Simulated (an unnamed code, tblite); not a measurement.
**The cluster Cd2O2: one state, many levels**

How do method and basis change the picture of the cluster Cd2O2 (singlet)?

Program: unnamed code, Gaussian basis. Level of theory: as each input shows. These are calculated values, not measurements.

Levels to be run: GFN1-xTB, GFN2-xTB, PBE-D4/def2-TZVP, r2SCAN-D4/def2-TZVP, r2SCANh-D4/def2-TZVP, B97M-V/def2-TZVP, r2SCAN0-D4/def2-TZVP, HF/def2-TZVP, LDA/def2-TZVP, PBE-D4/def2-SVP, PBE0-D4/def2-SVP, PBE0-D4/def2-TZVPD, PBE-D4/def2-TZVPD, r2SCAN-D4/def2-TZVPD, CCSD(T)/def2-TZVP.

5 further runs of the same task are left out: 1 that didn't finish, 4 set aside as unsound or not needed. Runs told in other sessions of the task aren't counted.

## 1. The geometry

The singlet was relaxed beforehand with PBE-D4/def2-TZVP. At that level it is the lowest of the isomers that a small search found.

4 atoms, charge 0, spin multiplicity 1.

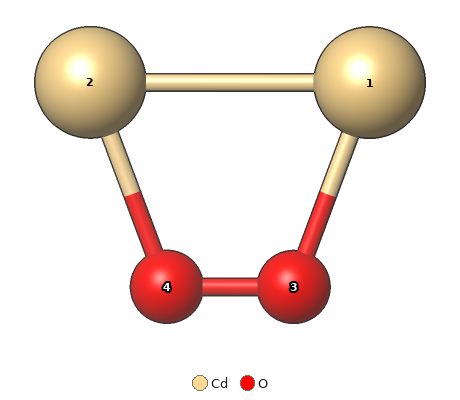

The structure; cadmium orange, oxygen red; atoms are numbered from 1 in the order of the file.

Coordinates:

```xyz
4
Cd2O2
Cd   -0.2759   -1.4574   -1.0603
Cd   -0.9117    1.3943   -0.7414
O     0.7382   -0.6159    0.8285
O     0.4494    0.6790    0.9732
```

Cd takes a core potential in the def2 sets. No spin-orbit coupling is included.

PBE0-D4/def2-TZVP was run before; its log isn't repeated, and its numbers join the tables.

## 2. GFN1-xTB

Tight binding, by tblite at 300 K electronic temperature and without a spin-polarisation term:

```python
tblite.interface.Calculator('GFN1-xTB', numbers, positions, charge=0, uhf=0).singlepoint()
```

Energy -299.1495 eV, HOMO -10.53 eV, LUMO -9.53 eV.

## 3. GFN2-xTB

Tight binding, by tblite at 300 K electronic temperature and without a spin-polarisation term:

```python
tblite.interface.Calculator('GFN2-xTB', numbers, positions, charge=0, uhf=0).singlepoint()
```

Energy -250.2595 eV, HOMO -9.37 eV, LUMO -8.05 eV.

## 4. PBE-D4/def2-TZVP

start.molden holds the orbitals of an earlier run on this state, given as this run's starting guess.

in.yaml

```yaml
crystal:
  periodic: [false, false, false]
  atoms:
    - {symbol: Cd, position_ang: [-0.275918, -1.457390, -1.060331]}
    - {symbol: Cd, position_ang: [-0.911667, 1.394286, -0.741391]}
    - {symbol: O, position_ang: [0.738153, -0.615892, 0.828511]}
    - {symbol: O, position_ang: [0.449431, 0.678996, 0.973221]}
basis:
  gaussian: {orbitals: def2-TZVP, initial_orbitals: start.molden}
hamiltonian: {xc: pbe, dispersion: d4}
scf: {omitted_lower_state_checks: [starts]}
output: {forces: true, orbitals: {seedname: orbitals}}
```

The run is started by

```bash
$ dft run in.yaml --threads 4 --pin off --events-out ev --progress --plain --max-ram 3916MiB
```

The program printed:

```text
Functional definition: PBE
  name "PBE"
  cite "Perdew, Burke & Ernzerhof, Phys. Rev. Lett. 77, 3865 (1996) doi:10.1103/PhysRevLett.77.3865"
  parent pbe
  parameter kappa = 0.804
  parameter beta = 0.06672455060314922
  exchange = pbe_x(kappa = kappa, mu = beta*pi^2/3)
  correlation = pbe_c(beta = beta)
these checks for a lower state are left out or cut short: starts
1040 factors; their error is unknown
mean field evaluation 1: about -13219.4286 eV, gradient 8.7e0 eV
mean field evaluation 2: about -13219.5653 eV, gradient 1.6e-1 eV
mean field evaluation 4: about -13219.5602 eV, gradient 6.3e-4 eV
mean field -13219.56020681 eV, -485.8098770604 hartree, gradient 2.5e-5 eV, S^2 0.000000; 0 other end points of the search recorded, 0 dependent functions left out
the calculation of the forces begins
reference -13219.56024343 eV, -485.8098784062 hartree; 28, 28 occupied and 114, 114 virtual orbitals, 1040 factors
Total energy: -13219.67279953 eV, -485.8140147665 hartree
Atom 0 at    -0.275918    -1.457390    -1.060331 Å, force    -0.002076    -0.001009    -0.003541 eV/Å
Atom 1 at    -0.911667     1.394286    -0.741391 Å, force    -0.002362     0.000363    -0.003375 eV/Å
Atom 2 at     0.738153    -0.615892     0.828511 Å, force     0.002780    -0.003782     0.002451 eV/Å
Atom 3 at     0.449431     0.678996     0.973221 Å, force     0.001658     0.004427     0.004465 eV/Å
Dipole moment:    -0.387083    -0.020483    -0.587219 e Å
Checks for a lower state left out: starts
```

It took 1.2 s on 4 threads of Arm Neoverse V1, shared host.

HOMO -4.02 eV, LUMO -4.16 eV. Doubts: an empty level lies below a filled one.

## 5. r2SCAN-D4/def2-TZVP

Changes to in.yaml since step 4:

```diff
@@ -9,4 +9,4 @@
   gaussian: {orbitals: def2-TZVP, initial_orbitals: start.molden}
-hamiltonian: {xc: pbe, dispersion: d4}
+hamiltonian: {xc: r2scan, dispersion: d4}
 scf: {omitted_lower_state_checks: [starts]}
-output: {forces: true, orbitals: {seedname: orbitals}}
+output: {orbitals: {seedname: orbitals}}
```

Launched as before.

The program printed:

```text
Functional definition: r2SCAN
  name "r2SCAN"
  cite "Furness, Kaplan, Ning, Perdew & Sun, J. Phys. Chem. Lett. 11, 8208 (2020) doi:10.1021/acs.jpclett.0c02405"
  cite "Furness, Kaplan, Ning, Perdew & Sun, J. Phys. Chem. Lett. 11, 9248 (2020) doi:10.1021/acs.jpclett.0c03077"
  parent r2scan
  parameter k0 = 0.174
  parameter k1 = 0.065
  parameter a1 = 4.9479
  exchange = r2scan_x(k0 = k0, k1 = k1, a1 = a1)
  correlation = r2scan_c
these checks for a lower state are left out or cut short: starts
1040 factors; their error is unknown
mean field evaluation 1: about -13224.0051 eV, gradient 5.5e0 eV
mean field evaluation 2: about -13224.0663 eV, gradient 8.0e-2 eV
mean field evaluation 4: about -13224.0559 eV, gradient 2.2e-4 eV
mean field -13224.05586122 eV, -485.9750893127 hartree, gradient 2.1e-5 eV, S^2 0.000000; 0 other end points of the search recorded, 0 dependent functions left out
reference -13224.05587264 eV, -485.9750897325 hartree; 28, 28 occupied and 114, 114 virtual orbitals, 1040 factors
Total energy: -13224.07844576 eV, -485.9759192792 hartree
Checks for a lower state left out: starts
```

It took 2.5 s on 4 threads of Arm Neoverse V1, shared host.

HOMO -4.32 eV, LUMO -4.18 eV.

## 6. r2SCANh-D4/def2-TZVP

Changes to in.yaml since step 5:

```diff
@@ -9,3 +9,3 @@
   gaussian: {orbitals: def2-TZVP, initial_orbitals: start.molden}
-hamiltonian: {xc: r2scan, dispersion: d4}
+hamiltonian: {xc: {name: r2SCANh}, dispersion: d4}
 scf: {omitted_lower_state_checks: [starts]}
```

The command is unchanged.

The program printed, cut to the lines that bear on the results:

```text
Functional definition: r2SCANh
  name "r2SCANh"
  cite "Bursch, Neugebauer, Ehlert & Grimme, J. Chem. Phys. 156, 134105 (2022) doi:10.1063/5.0086040"
  cite "Furness, Kaplan, Ning, Perdew & Sun, J. Phys. Chem. Lett. 11, 8208 (2020) doi:10.1021/acs.jpclett.0c02405"
  cite "Furness, Kaplan, Ning, Perdew & Sun, J. Phys. Chem. Lett. 11, 9248 (2020) doi:10.1021/acs.jpclett.0c03077"
  parent r2scan
[...]
1040 factors; their error is unknown
[...]
mean field -13222.65898977 eV, -485.9237552338 hartree, gradient 1.3e-5 eV, S^2 0.000000; 0 other end points of the search recorded, 0 dependent functions left out
reference -13222.65900026 eV, -485.9237556195 hartree; 28, 28 occupied and 114, 114 virtual orbitals, 1040 factors
Total energy: -13222.68415345 eV, -485.9246799820 hartree
Checks for a lower state left out: starts
```

Run time: 2.8 s. Hardware: 4 threads of Arm Neoverse V1, shared host.

HOMO -4.97 eV, LUMO -3.93 eV.

## 7. B97M-V/def2-TZVP

Changes to in.yaml since step 6:

```diff
@@ -9,3 +9,3 @@
   gaussian: {orbitals: def2-TZVP, initial_orbitals: start.molden}
-hamiltonian: {xc: {name: r2SCANh}, dispersion: d4}
+hamiltonian: {xc: {name: B97M-V}}
 scf: {omitted_lower_state_checks: [starts]}
```

The command is unchanged.

The program printed, cut to the lines that bear on the results:

```text
Functional definition: B97M-V
  name "B97M-V"
  cite "Mardirossian & Head-Gordon, J. Chem. Phys. 142, 074111 (2015) doi:10.1063/1.4907719"
  cite "Becke, J. Chem. Phys. 107, 8554 (1997) doi:10.1063/1.475007"
  cite "Vydrov & Van Voorhis, J. Chem. Phys. 133, 244103 (2010) doi:10.1063/1.3521275"
  # Of w^i u^j: cxij and so on, Table III.
[...]
  gx(w, u) = cx00 + cx01*u + cx02*u^2 + (cx10 + cx11*u)*w
  gss(w, u) = css00 + css02*u^2 + css10*w + (css32*w^3 + css42*w^4)*u^2
  gos(w, u) = cos00 + cos01*u + cos03*u^3 + cos10*w + cos32*w^3*u^2
[...]
      + integral(e_c_pw_mod_opposite_spin*gos(b97_w_opposite, b97_u_opposite)) + vv10(b, c)
[...]
1040 factors; their error is unknown
[...]
mean field -13221.45702798 eV, -485.8795839529 hartree, gradient 2.1e-5 eV, S^2 0.000000; 0 other end points of the search recorded, 0 dependent functions left out
reference -13221.45708065 eV, -485.8795858884 hartree; 28, 28 occupied and 114, 114 virtual orbitals, 1040 factors
Total energy: -13221.45708065 eV, -485.8795858884 hartree
Checks for a lower state left out: starts
```

It took 4.9 s on 4 threads of Arm Neoverse V1, shared host.

HOMO -4.46 eV, LUMO -4.12 eV.

## 8. r2SCAN0-D4/def2-TZVP

Changes to in.yaml since step 7:

```diff
@@ -9,3 +9,3 @@
   gaussian: {orbitals: def2-TZVP, initial_orbitals: start.molden}
-hamiltonian: {xc: {name: B97M-V}}
+hamiltonian: {xc: {name: r2SCAN0}, dispersion: d4}
 scf: {omitted_lower_state_checks: [starts]}
```

Launched as before.

The program printed, cut to the lines that bear on the results:

```text
Functional definition: r2SCAN0
  name "r2SCAN0"
  cite "Bursch, Neugebauer, Ehlert & Grimme, J. Chem. Phys. 156, 134105 (2022) doi:10.1063/5.0086040"
  cite "Furness, Kaplan, Ning, Perdew & Sun, J. Phys. Chem. Lett. 11, 8208 (2020) doi:10.1021/acs.jpclett.0c02405"
  cite "Furness, Kaplan, Ning, Perdew & Sun, J. Phys. Chem. Lett. 11, 9248 (2020) doi:10.1021/acs.jpclett.0c03077"
  parent r2scan
[...]
1142 factors; their error is unknown
[...]
mean field -13220.61580380 eV, -485.8486695344 hartree, gradient 1.9e-5 eV, S^2 0.000000; 0 other end points of the search recorded, 0 dependent functions left out
reference -13220.61581292 eV, -485.8486698694 hartree; 28, 28 occupied and 114, 114 virtual orbitals, 1142 factors
Total energy: -13220.64432437 eV, -485.8497176459 hartree
Checks for a lower state left out: starts
```

It took 2.9 s on 4 threads of Arm Neoverse V1, shared host.

HOMO -5.95 eV, LUMO -3.55 eV.

## 9. HF/def2-TZVP

Changes to in.yaml since step 8:

```diff
@@ -9,3 +9,3 @@
   gaussian: {orbitals: def2-TZVP, initial_orbitals: start.molden}
-hamiltonian: {xc: {name: r2SCAN0}, dispersion: d4}
+hamiltonian: {xc: hf}
 scf: {omitted_lower_state_checks: [starts]}
```

Launched as before.

The program printed:

```text
Functional definition: HF
  name "HF"
  cite "Fock, Z. Phys. 61, 126 (1930) doi:10.1007/BF01340294"
  parent pbe
  exchange = exact_x
  correlation = 0
these checks for a lower state are left out or cut short: starts
1356 factors; their error is unknown
mean field evaluation 1: about -13150.2840 eV, gradient 2.4e1 eV
mean field evaluation 2: about -13151.2538 eV, gradient 1.0e0 eV
mean field evaluation 4: about -13151.9115 eV, gradient 1.7e0 eV
mean field evaluation 8: about -13151.9136 eV, gradient 2.3e-5 eV
mean field -13151.91357068 eV, -483.3239090354 hartree, gradient 7.7e-5 eV, S^2 0.000000; 0 other end points of the search recorded, 0 dependent functions left out
reference -13151.91357068 eV, -483.3239090354 hartree; 28, 28 occupied and 114, 114 virtual orbitals, 1356 factors
Total energy: -13151.91357068 eV, -483.3239090354 hartree
Checks for a lower state left out: starts
```

Wall time 1.6 s (4 threads of Arm Neoverse V1, shared host).

HOMO -7.46 eV, LUMO -1.03 eV.

## 10. LDA/def2-TZVP

Changes to in.yaml since step 9:

```diff
@@ -9,3 +9,3 @@
   gaussian: {orbitals: def2-TZVP, initial_orbitals: start.molden}
-hamiltonian: {xc: hf}
+hamiltonian: {xc: lda}
 scf: {omitted_lower_state_checks: [starts]}
```

Launched as before.

The program printed:

```text
Functional definition: SPW92
  name "SPW92"
  cite "Dirac, Proc. Camb. Phil. Soc. 26, 376 (1930) doi:10.1017/S0305004100016108"
  cite "Slater, Phys. Rev. 81, 385 (1951) doi:10.1103/PhysRev.81.385"
  cite "Perdew & Wang, Phys. Rev. B 45, 13244 (1992) doi:10.1103/PhysRevB.45.13244"
  exchange = slater_x
  correlation = pw_c
these checks for a lower state are left out or cut short: starts
1040 factors; their error is unknown
mean field evaluation 1: about -13178.3252 eV, gradient 3.4e1 eV
mean field evaluation 2: about -13178.7342 eV, gradient 6.4e-1 eV
mean field evaluation 4: about -13178.7324 eV, gradient 2.2e-1 eV
mean field evaluation 8: about -13178.7324 eV, gradient 1.7e-4 eV
mean field -13178.73244528 eV, -484.3094844982 hartree, gradient 2.1e-5 eV, S^2 0.000000; 0 other end points of the search recorded, 0 dependent functions left out
reference -13178.73248036 eV, -484.3094857876 hartree; 28, 28 occupied and 114, 114 virtual orbitals, 1040 factors
Total energy: -13178.73248036 eV, -484.3094857876 hartree
Checks for a lower state left out: starts
```

It took 0.7 s on 4 threads of Arm Neoverse V1, shared host.

Report: HOMO -4.26 eV, LUMO -4.48 eV. Doubts: an empty level lies below a filled one.

(Continued in part 2 of 2.)
